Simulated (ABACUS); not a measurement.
## Run report: Cu, band-structure run

- system: Cu (1 atom in the cell)
- method: Kohn-Sham DFT of a periodic cell, rPW86PBE, SPMS ONCV 1.0 PBE, no spin polarisation (ABACUS 3.10.1)

The structure derives from an entry of the Crystallography Open Database. It belongs to a series of runs on one base structure; here: bands on the converged density.

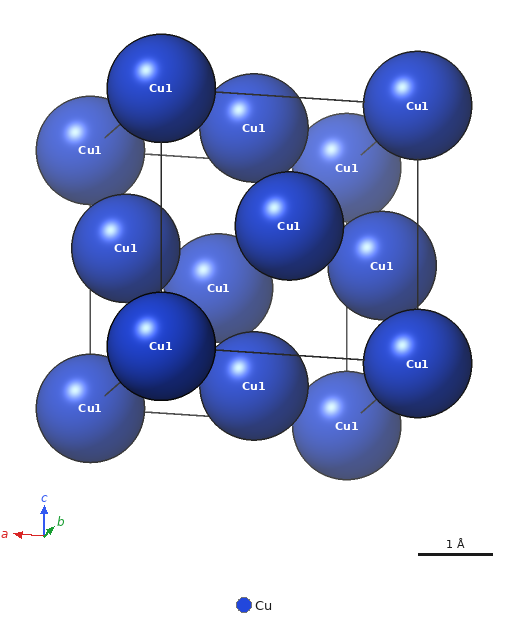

Figure 1. The input geometry (spheres-only view of the cell 4 times as large as that of the calculation, set on its symmetry axes, seen at an oblique angle; atoms are numbered from 1 in the order of the input).

**Input file**
```
INPUT_PARAMETERS
suffix              Cu
calculation         nscf
basis_type          pw
pseudo_dir          ./
symmetry            -1
dft_functional      GGA_X_RPW86+GGA_C_PBE
ecutwfc             92.0
pseudo_rcut         7
nspin               1
nbands              20
ks_solver           dav
smearing_method     fd
smearing_sigma      0.00367493
scf_thr             1e-08
scf_nmax            100
mixing_type         broyden
mixing_beta         0.7
init_chg            file
pw_diag_thr         1e-07
out_band            1
kpar                4
```

**File STRU**
```
ATOMIC_SPECIES
Cu 63.5460 29_Cu_19_1.7_1.9_pbe_n_v1.0.upf

LATTICE_CONSTANT
4.8305009387

LATTICE_VECTORS
0.0000000000 0.7071067812 0.7071067812
0.7071067812 0.0000000000 0.7071067812
0.7071067812 0.7071067812 0.0000000000

ATOMIC_POSITIONS
Cartesian

Cu
0.0
1
0.0000000000 0.0000000000 0.0000000000 1 1 1
```

**File KPT**
```
K_POINTS
12
Line
0.00000000 0.00000000 0.00000000 10 // G
0.50000000 0.00000000 0.50000000 10 // X
0.50000000 0.25000000 0.75000000 10 // W
0.37500000 0.37500000 0.75000000 10 // K
0.00000000 0.00000000 0.00000000 10 // G
0.50000000 0.50000000 0.50000000 10 // L
0.62500000 0.25000000 0.62500000 10 // U
0.50000000 0.25000000 0.75000000 10 // W
0.50000000 0.50000000 0.50000000 10 // L
0.37500000 0.37500000 0.75000000 1 // K
0.62500000 0.25000000 0.62500000 10 // U
0.50000000 0.00000000 0.50000000 1 // X
```

Hardware: 4 threads of Intel Xeon @ 2.50GHz (Skylake/Cascade Lake), 12 GiB of memory available, shared host.

Launched with:
```bash
OMP_NUM_THREADS=1 mpirun -np 4 abacus > log
```

**The program's output**
```
ABACUS v3.10.1

               Atomic-orbital Based Ab-initio Computation at UStc

 ------------------------------------------------------------------------------------

 READING GENERAL INFORMATION
                           global_out_dir = OUT.Cu/
                           global_in_card = INPUT
                               pseudo_dir = ./
                              orbital_dir =
                                    DSIZE = 4
                                    GSIZE = 1

 READING UNITCELL INFORMATION
                                    ntype = 1
                  lattice constant (Bohr) = 4.8305
              lattice constant (Angstrom) = 2.55619

 READING ATOM TYPE 1
                               atom label = Cu
                      L=0, number of zeta = 1
                      L=1, number of zeta = 1
                      L=2, number of zeta = 1
             number of atom for this type = 1

                        TOTAL ATOM NUMBER = 1
CARTESIAN COORDINATES ( UNIT =       4.830500938700 Bohr ).
    atom                   x                   y                   z     mag                  vx                  vy                  vz
tauc_Cu1            0.0000000000        0.0000000000        0.0000000000  0.0000        0.0000000000        0.0000000000        0.0000000000

                          Volume (Bohr^3) = 79.7006
                             Volume (A^3) = 11.8104

 Lattice vectors: (Cartesian coordinate: in unit of a_0)
                   +0           +0.707107           +0.707107
            +0.707107                  +0           +0.707107
            +0.707107           +0.707107                  +0
 Reciprocal vectors: (Cartesian coordinate: in unit of 2 pi/a_0)
            -0.707107           +0.707107           +0.707107
            +0.707107           -0.707107           +0.707107
            +0.707107           +0.707107           -0.707107
 The esolver type has been set to : ksdft_pw

                PAO radial cut off (Bohr) = 7

 Read in pseudopotential file is 29_Cu_19_1.7_1.9_pbe_n_v1.0.upf
                     pseudopotential type = NC
          exchange-correlation functional = PBE
                 nonlocal core correction = 1
                        valence electrons = 19
                                     lmax = 2
                           number of zeta = 4
                     number of projectors = 6
                           L of projector = 0
                           L of projector = 0
                           L of projector = 1
                           L of projector = 1
                           L of projector = 2
                           L of projector = 2
 XC functional updated to : GGA_X_RPW86+GGA_C_PBE
          exchange-correlation functional = GGA_X_RPW86+GGA_C_PBE
     initial pseudo atomic orbital number = 10

 SETUP THE ELECTRONS NUMBER
            electron number of element Cu = 19
      total electron number of element Cu = 19
            AUTOSET number of electrons:  = 19
                           occupied bands = 10
                                   NBANDS = 20
                                   NLOCAL = 9

%%%%%%%%%%%%%%%%%%%%%%%%%%%%%%%%%%%%%%%%%%%%%%%%%%%%%%%%%%%%%%%%%%%%%%%%%%%%%%%%%%%%%%%%%%%%%%%%%%%%%%%%%%
 Warning: the number of valence electrons in pseudopotential > 11 for Cu: [Ar] 3d10 4s1
 Pseudopotentials with additional electrons can yield (more) accurate outcomes, but may be less efficient.
 If you're confident that your chosen pseudopotential is appropriate, you can safely ignore this warning.
%%%%%%%%%%%%%%%%%%%%%%%%%%%%%%%%%%%%%%%%%%%%%%%%%%%%%%%%%%%%%%%%%%%%%%%%%%%%%%%%%%%%%%%%%%%%%%%%%%%%%%%%%%

 SETUP THE PLANE WAVE BASIS
 energy cutoff for charge/potential (unit:Ry) = 368
            fft grid for charge/potential = [ 30, 30, 30 ]
                        fft grid division = [ 1, 1, 1 ]
        big fft grid for charge/potential = [ 30, 30, 30 ]
                                     nbxx = 27000
                                     nrxx = 27000

 SETUP PLANE WAVES FOR CHARGE/POTENTIAL
                    number of plane waves = 9505
                         number of sticks = 595

 PARALLEL PW FOR CHARGE/POTENTIAL
     PROC   COLUMNS(POT)             PW
        1            595           9505
 --------------- sum -------------------
        1            595           9505
                            number of |g| = 148
                                  max |g| = 217.5
                                  min |g| = 0

----------- Double Check Mixing Parameters Begin ------------
mixing_type: broyden
mixing_beta: 0.7
mixing_gg0: 1
mixing_gg0_min: 0.1
mixing_ndim: 8
----------- Double Check Mixing Parameters End ------------

 SETUP K-POINTS
                                    nspin = 1
                                   nkstot = 102
K-POINTS DIRECT COORDINATES
 KPOINTS    DIRECT_X    DIRECT_Y    DIRECT_Z  WEIGHT
       1  0.00000000  0.00000000  0.00000000  1.0000
       2  0.05000000  0.00000000  0.05000000  1.0000
       3  0.10000000  0.00000000  0.10000000  1.0000
       4  0.15000000  0.00000000  0.15000000  1.0000
       5  0.20000000  0.00000000  0.20000000  1.0000
       6  0.25000000  0.00000000  0.25000000  1.0000
       7  0.30000000  0.00000000  0.30000000  1.0000
       8  0.35000000  0.00000000  0.35000000  1.0000
       9  0.40000000  0.00000000  0.40000000  1.0000
      10  0.45000000  0.00000000  0.45000000  1.0000
      11  0.50000000  0.00000000  0.50000000  1.0000
      12  0.50000000  0.02500000  0.52500000  1.0000
      13  0.50000000  0.05000000  0.55000000  1.0000
      14  0.50000000  0.07500000  0.57500000  1.0000
      15  0.50000000  0.10000000  0.60000000  1.0000
      16  0.50000000  0.12500000  0.62500000  1.0000
      17  0.50000000  0.15000000  0.65000000  1.0000
      18  0.50000000  0.17500000  0.67500000  1.0000
      19  0.50000000  0.20000000  0.70000000  1.0000
      20  0.50000000  0.22500000  0.72500000  1.0000
      21  0.50000000  0.25000000  0.75000000  1.0000
      22  0.48750000  0.26250000  0.75000000  1.0000
      23  0.47500000  0.27500000  0.75000000  1.0000
      24  0.46250000  0.28750000  0.75000000  1.0000
      25  0.45000000  0.30000000  0.75000000  1.0000
      26  0.43750000  0.31250000  0.75000000  1.0000
      27  0.42500000  0.32500000  0.75000000  1.0000
      28  0.41250000  0.33750000  0.75000000  1.0000
      29  0.40000000  0.35000000  0.75000000  1.0000
      30  0.38750000  0.36250000  0.75000000  1.0000
[... 72 further k points ...]

           k-point number in this process = 26
       minimum distributed K point number = 25

[... K-POINTS CARTESIAN COORDINATES: 26 rows ...]

[... K-POINTS DIRECT COORDINATES: 26 rows ...]

 SETUP PLANE WAVES FOR WAVE FUNCTIONS
     energy cutoff for wavefunc (unit:Ry) = 92
              fft grid for wave functions = [ 30, 30, 30 ]
                    number of plane waves = 1639
                         number of sticks = 187

 PARALLEL PW FOR WAVE FUNCTIONS
     PROC   COLUMNS(POT)             PW
        1            187           1639
 --------------- sum -------------------
        1            187           1639

 SETUP NONLOCAL PSEUDOPOTENTIALS IN PLANE WAVE BASIS
 Cu non-local projectors:
 projector 1 L=0
 projector 2 L=0
 projector 3 L=1
 projector 4 L=1
 projector 5 L=2
 projector 6 L=2
      TOTAL NUMBER OF NONLOCAL PROJECTORS = 18

 Init Non-Local PseudoPotential table :
 Init Non-Local-Pseudopotential done.

                                     npwx = 1243

 Make real space PAO into reciprocal space.
       max mesh points in Pseudopotential = 701
     dq(describe PAO in reciprocal space) = 0.01
                                    max q = 1155

 number of pseudo atomic orbitals for Cu is 4
WARNING: norm of atomic wavefunction # 3 of atomic type Cu is 0.99994, renormalized
WARNING: norm of atomic wavefunction # 4 of atomic type Cu is 0.995768, renormalized

 -------------------------------------------
 NONSELF-CONSISTENT
 -------------------------------------------
                                 init_chg = file
 try to read charge from file
 Read in the charge density: OUT.Cu//Cu-CHARGE-DENSITY.restart

 PW ALGORITHM --------------- ION=   1  ELEC=   1--------------------------------
 k(1/102) Iter steps (avg)=9 threshold=1e-07
 k(2/102) Iter steps (avg)=9 threshold=1e-07
 k(3/102) Iter steps (avg)=10 threshold=1e-07
 k(4/102) Iter steps (avg)=10 threshold=1e-07
 k(5/102) Iter steps (avg)=11 threshold=1e-07
 k(6/102) Iter steps (avg)=12 threshold=1e-07
 k(7/102) Iter steps (avg)=11 threshold=1e-07
 k(8/102) Iter steps (avg)=13 threshold=1e-07
 k(9/102) Iter steps (avg)=14 threshold=1e-07
 k(10/102) Iter steps (avg)=31 threshold=1e-07
 k(11/102) Iter steps (avg)=22 threshold=1e-07
 k(12/102) Iter steps (avg)=15 threshold=1e-07
 k(13/102) Iter steps (avg)=14 threshold=1e-07
 k(14/102) Iter steps (avg)=14 threshold=1e-07
 k(15/102) Iter steps (avg)=15 threshold=1e-07
 k(16/102) Iter steps (avg)=11 threshold=1e-07
 k(17/102) Iter steps (avg)=17 threshold=1e-07
 k(18/102) Iter steps (avg)=15 threshold=1e-07
 k(19/102) Iter steps (avg)=15 threshold=1e-07
 k(20/102) Iter steps (avg)=13 threshold=1e-07
 k(21/102) Iter steps (avg)=13 threshold=1e-07
 k(22/102) Iter steps (avg)=19 threshold=1e-07
 k(23/102) Iter steps (avg)=15 threshold=1e-07
 k(24/102) Iter steps (avg)=17 threshold=1e-07
 k(25/102) Iter steps (avg)=22 threshold=1e-07
 k(26/102) Iter steps (avg)=14 threshold=1e-07
[... levels at 26 k points of this process ...]

 Density error is 0.00000000000
                          Error Threshold = 1.00000000000e-07
----------------------------------------------------------
     Energy           Rydberg                 eV
----------------------------------------------------------
 E_KohnSham     -365.3338945105      -4970.6226378734
 E_KS(sigma->0) -365.3338590909      -4970.6221559655
 E_Harris       -365.3338945105      -4970.6226378734
 E_band         -24.3183905628       -330.8686778434
 E_one_elec     -180.9449110718      -2461.8818146802
 E_Hartree      101.5324412734       1381.4197331692
 E_xc           -43.6364760267       -593.7047146039
 E_Ewald        -242.2848778462      -3296.4548779428
 E_entropy(-TS) -0.0000708391        -0.0009638158
 E_descf        0.0000000000         0.0000000000
 E_exx          0.0000000000         0.0000000000
 E_Fermi        1.4812863039         20.1539341020
----------------------------------------------------------

 charge density convergence is achieved
 final etot is -4970.6226379 eV
 EFERMI = 20.153934102 eV

 STATE ENERGY(eV) AND OCCUPATIONS    NSPIN == 1
 1/26 kpoint (Cartesian) = 0.0000 0.0000 0.0000 (1243 pws)
       1       -94.2923      0.0196078
       2       -51.7290      0.0196078
       3       -51.7290      0.0196078
       4       -51.7290      0.0196078
       5        8.78904      0.0196078
       6        15.1893      0.0196078
       7        15.1893      0.0196078
       8        15.1893      0.0196078
       9        16.0315      0.0196078
      10        16.0315      0.0196078
      11        41.0695        0.00000
      12        43.3944        0.00000
      13        43.3944        0.00000
      14        43.3944        0.00000
      15        45.9454        0.00000
      16        45.9454        0.00000
      17        45.9454        0.00000
      18        49.7368        0.00000
      19        54.5102        0.00000
      20        54.5102        0.00000

 2/26 kpoint (Cartesian) = 0.0000 0.070711 0.0000 (1227 pws)
       1       -94.2918      0.0196078
       2       -51.7316      0.0196078
       3       -51.7300      0.0196078
       4       -51.7300      0.0196078
       5        8.91076      0.0196078
       6        15.1527      0.0196078
       7        15.2185      0.0196078
       8        15.2185      0.0196078
       9        15.9983      0.0196078
      10        16.0450      0.0196078
      11        40.6281        0.00000
      12        42.2009        0.00000
      13        42.2009        0.00000
      14        42.9110        0.00000
      15        46.6473        0.00000
      16        47.2154        0.00000
      17        47.2154        0.00000
      18        49.8840        0.00000
      19        52.4568        0.00000
      20        54.7176        0.00000

 3/26 kpoint (Cartesian) = 0.0000 0.14142 0.0000 (1203 pws)
       1       -94.2905      0.0196078
       2       -51.7390      0.0196078
       3       -51.7330      0.0196078
       4       -51.7330      0.0196078
       5        9.27211      0.0196078
       6        15.0471      0.0196078
       7        15.3054      0.0196078
       8        15.3054      0.0196078
       9        15.9041      0.0196078
      10        16.0841      0.0196078
      11        39.7286        0.00000
      12        40.3462        0.00000
      13        40.3462        0.00000
      14        41.8416        0.00000
      15        47.6948        0.00000
      16        48.3236        0.00000
      17        49.2886        0.00000
      18        49.2886        0.00000
      19        52.8221        0.00000
      20        55.3515        0.00000

 4/26 kpoint (Cartesian) = 0.0000 0.21213 0.0000 (1187 pws)
       1       -94.2884      0.0196078
       2       -51.7506      0.0196078
       3       -51.7376      0.0196078
       4       -51.7376      0.0196078
       5        9.85995      0.0196078
       6        14.8844      0.0196078
       7        15.4465      0.0196078
       8        15.4465      0.0196078
       9        15.7673      0.0196078
      10        16.1452      0.0196078
      11        38.5129        0.00000
      12        38.5129        0.00000
      13        38.8021        0.00000
      14        40.5931        0.00000
      15        44.4819        0.00000
      16        50.5298        0.00000
      17        51.4506        0.00000
      18        51.4506        0.00000
      19        54.7302        0.00000
      20        56.4479        0.00000

 5/26 kpoint (Cartesian) = 0.0000 0.28284 0.0000 (1191 pws)
       1       -94.2858      0.0196078
       2       -51.7651      0.0196078
       3       -51.7433      0.0196078
       4       -51.7433      0.0196078
       5        10.6448      0.0196078
       6        14.6825      0.0196078
       7        15.6258      0.0196078
       8        15.6355      0.0196078
       9        15.6355      0.0196078
      10        16.2227      0.0196078
      11        36.7982        0.00000
      12        36.7982        0.00000
      13        37.9870        0.00000
      14        39.0457        0.00000
      15        41.6859        0.00000
      16        53.1072        0.00000
      17        53.5642        0.00000
      18        53.5642        0.00000
      19        56.8478        0.00000
      20        57.5738        0.00000

 6/26 kpoint (Cartesian) = 0.0000 0.35355 0.0000 (1198 pws)
       1       -94.2829      0.0196078
       2       -51.7810      0.0196078
       3       -51.7498      0.0196078
       4       -51.7498      0.0196078
       5        11.5595      0.0196078
       6        14.4624      0.0196078
       7        15.5576      0.0196078
       8        15.8616      0.0196078
       9        15.8616      0.0196078
      10        16.3092      0.0196078
      11        35.2451        0.00000
      12        35.2451        0.00000
      13        36.6344        0.00000
      14        37.3152        0.00000
      15        40.0611        0.00000
      16        55.5946        0.00000
      17        55.5946        0.00000
      18        55.9987        0.00000
      19        58.0779        0.00000
      20        58.8921        0.00000

[... levels at 20 further k points ...]

 --------------------------------------------
 !FINAL_ETOT_IS -4970.622637873406 eV
 --------------------------------------------

 Output bands in file: OUT.Cu/BANDS_1.dat
```

**Standard output**
```
ABACUS v3.10.1

               Atomic-orbital Based Ab-initio Computation at UStc

 dft_functional readin is: GGA_X_RPW86+GGA_C_PBE
 dft_functional in pseudopot file is: PBE
 Please make sure this is what you need

%%%%%%%%%%%%%%%%%%%%%%%%%%%%%%%%%%%%%%%%%%%%%%%%%%%%%%%%%%%%%%%%%%%%%%%%%%%%%%%%%%%%%%%%%%%%%%%%%%%%%%%%%
 Warning: the number of valence electrons in pseudopotential > 11 for Cu: [Ar] 3d10 4s1
 Pseudopotentials with additional electrons can yield (more) accurate outcomes, but may be less efficient.
 If you're confident that your chosen pseudopotential is appropriate, you can safely ignore this warning.
%%%%%%%%%%%%%%%%%%%%%%%%%%%%%%%%%%%%%%%%%%%%%%%%%%%%%%%%%%%%%%%%%%%%%%%%%%%%%%%%%%%%%%%%%%%%%%%%%%%%%%%%%

 UNIFORM GRID DIM        : 30 * 30 * 30
 UNIFORM GRID DIM(BIG)   : 30 * 30 * 30
func,idGGA_X_RPW86 144
func,idGGA_C_PBE 130
 ---------------------------------------------------------
 ---------------------------------------------------------
 SPIN    KPOINTS         PROCESSORS  THREADS
 1       102             4           4
 ---------------------------------------------------------
 Use plane wave basis
 ---------------------------------------------------------
 ELEMENT NATOM       XC
 Cu      1
 ---------------------------------------------------------
 Initial plane wave basis and FFT box
 ---------------------------------------------------------
 -------------------------------------------
 NONSELF-CONSISTENT :
 -------------------------------------------
 START CHARGE      : file
 ITER       ETOT/eV          EDIFF/eV         DRHO     TIME/s
 DA1     -4.97062264e+03   0.00000000e+00   0.0000e+00   6.39
```

**Key numbers**

```tsv
quantity	value
outcome	converged
space group (tolerance 0.01 Å)	Fm-3m (225)
electrons treated	19
Fermi energy of the self-consistent step	18.117 eV
wall time	6.9 s (CPU time 27 s)
peak memory	0.36 GiB
```
